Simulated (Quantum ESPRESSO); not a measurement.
# Aluminum: vibrational entropy S against temperature, fitted and tested on a withheld row

System: Aluminum, 1 Al in the cell, space group Fm-3m. Cell as run: a = 2.854, b = 2.854, c = 2.854 Å, angles 60.0, 60.0, 60.0°, 1 atoms. From the study “Aluminum (Fm-3m): phonons and their coupling to the electrons”.

Method: DFT PBE, scalar-relativistic, plane waves, PseudoDojo norm-conserving pseudopotentials (Quantum ESPRESSO 7.5). Settings shared by all rows: cutoff 40 Ry, 16×16×16 k-mesh, Marzari-Vanderbilt occupations, smearing width 0.02 Ry, 4×4×4 q-mesh, acoustic sum rule “crystal”, DOS mesh 19×19×19. These are harmonic frequencies at zero temperature: anharmonic shifts and linewidths and thermal expansion are left out.

Harmonic thermodynamic functions per atom, summed over the density of states scaled to three modes an atom; melting is ignored.

Results; the value marked ? is withheld:

| temperature (K) | vibrational entropy S (J/mol-atom/K) |
| --- | --- |
| 0 | 0.00 |
| 50 | 1.12 |
| 100 | 6.49 |
| 200 | 18.24 |
| 300 | 27.07 |
| 400 | 33.77 |
| 500 | 39.11 |
| 600 | 43.53 |
| 700 | 47.30 |
| 800 | 50.58 |
| 900 | 53.49 |
| 1000 | ? |

**Question.** What vibrational entropy S should the row at temperature = 1000 K hold? Fit a suitable law to the other rows.

**Law.** At high temperature the harmonic entropy is S = 3R [ln(T/θ₀) + 1] + b/T², with kθ₀ the geometric mean of ħω, so S − 3R ln T is a straight line in 1/T² (3R = 24.943 J/(mol K), T in K). Only rows from 300 K up are used. In symbols, S − 3R ln T = c0 + c1 (10⁴/T²), with vibrational entropy S in J/mol-atom/K.

**Fit.** Least squares on 7 rows: the means are 0.0413953 for 10⁴/T² and -115.895 for S − 3R ln T; the sums about the means are Sxx = 0.00744136 and Sxy = 0.0743932. So c1 = Sxy/Sxx = 9.9973 and c0 = -115.895 − c1 × 0.0413953 = -116.308.

| temperature (K) | 10⁴/T² | S − 3R ln T | computed | fit | computed − fit |
| --- | --- | --- | --- | --- | --- |
| 300 | 0.11111 | -115.2017 | 27.07 | 27.075 | -0.005 |
| 400 | 0.0625 | -115.6775 | 33.77 | 33.764 | 0.006 |
| 500 | 0.04 | -115.9035 | 39.11 | 39.105 | 0.005 |
| 600 | 0.027778 | -116.0312 | 43.53 | 43.531 | -0.001 |
| 700 | 0.020408 | -116.1062 | 47.30 | 47.302 | -0.002 |
| 800 | 0.015625 | -116.1569 | 50.58 | 50.585 | -0.005 |
| 900 | 0.012346 | -116.1849 | 53.49 | 53.490 | 0.000 |

The intercept is 3R (1 − ln θ₀), so θ₀ = exp(1 − c0/3R) = 288 K, or 200 cm⁻¹.

**Prediction.** At temperature = 1000 K, 10⁴/T² = 0.01, the fit gives S − 3R ln T = -116.2080, so the law predicts 56.095 J/mol-atom/K. The computed value is 56.09 J/mol-atom/K, within one unit of its last digit of the prediction. The row lies beyond the fitted rows, so this is an extrapolation.

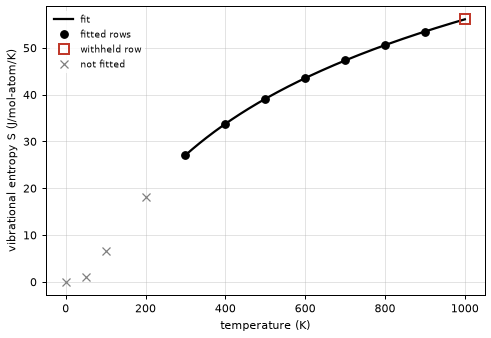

The rows, the fitted law and the withheld row.

Measured cost of this study's runs, whether or not they are used above (PBE, Al, 1 atom, k-mesh 16×16×16, cutoff 40 Ry, q-mesh 4×4×4), on shared hosts:

| program | run | hardware | wall time |
| --- | --- | --- | --- |
| Quantum ESPRESSO's ph.x | phonons by linear response | 4 MPI ranks of Intel Xeon at 2.70GHz | 39 min |
| Quantum ESPRESSO's matdyn.x | phonon density of states, Eliashberg function | 1 thread of Intel Xeon at 2.70GHz | 23 s |

Each time is that of one step. Some steps read the files of earlier runs, which need not all be listed here.

[Hosts, paths, dates, database ids (printed as entryN), source tags and the programs' standing remarks are cut or masked in the printed files.]
